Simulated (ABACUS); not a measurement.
System: LiF, space group Fm-3m (No. 225).

Structure:
```yaml
crystal:
  lattice:
    - [0.00000, 2.01400, 2.01400]
    - [2.01400, 0.00000, 2.01400]
    - [2.01400, 2.01400, 0.00000]
  atoms:
    - { symbol: F, position: [0.50000, 0.50000, 0.50000] }
    - { symbol: Li, position: [0.00000, 0.00000, 0.00000] }
```

Computed with ABACUS 3.10.1: DFT in plane waves or numerical atomic orbitals with pseudopotentials, no spin polarisation; energies at scaled volumes of the given cell, shape and fractions fixed, counted from the fit's minimum, third-order Birch-Murnaghan fit. Level: PBE.

k mesh 8×8×8; occupations Fermi–Dirac; smearing width 0.05 eV; potentials unnamed-code NC PBE; wave cutoff 1333 eV; density cutoff 5333 eV; program settings basis pw.

Describe the result: the energy and pressure against volume. The volume takes the values 7.6790, 8.0058, 8.3326, 8.6593 Å³/atom.

A third-order Birch–Murnaghan fit gives V0 = 8.40 Å³/atom, B0 = 67.1 GPa and B′ = 4.2. The energy is 15.02 meV/atom at volume 7.6790 Å³/atom and 1.62 meV/atom at 8.6593 Å³/atom; the lowest computed point is at volume 8.3326 Å³/atom (0.11 meV/atom), and no other minimum shows. The pressure falls from 7.21 GPa at volume 7.6790 Å³/atom to −1.92 GPa at 8.6593 Å³/atom, and changes sign near 8.40 Å³/atom.

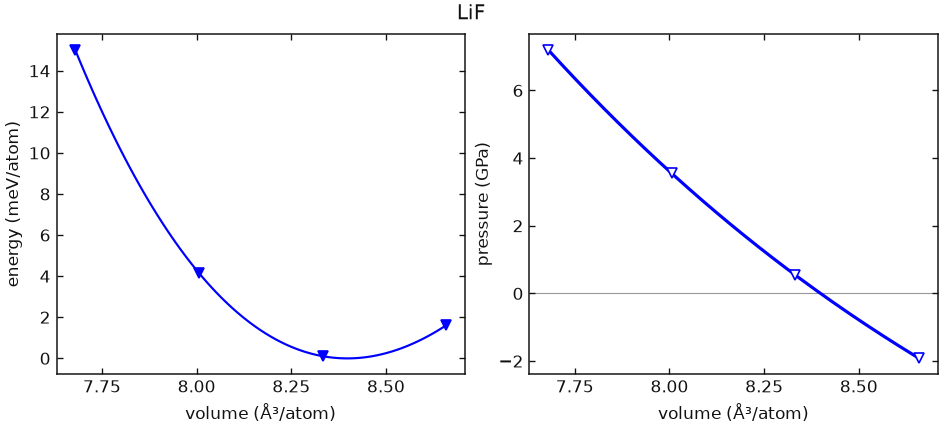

Timing: 5 timed runs behind this (PBE equation of state; inputs of 2 atoms) needed 2.5 to 12 s of wall time each (median 3.1 s), on 4 MPI ranks of Intel Xeon 6975P-C (Granite Rapids). Launch command: `OMP_NUM_THREADS=1 mpirun -np 4 abacus > log`. The hosts were shared, so the times are rough.
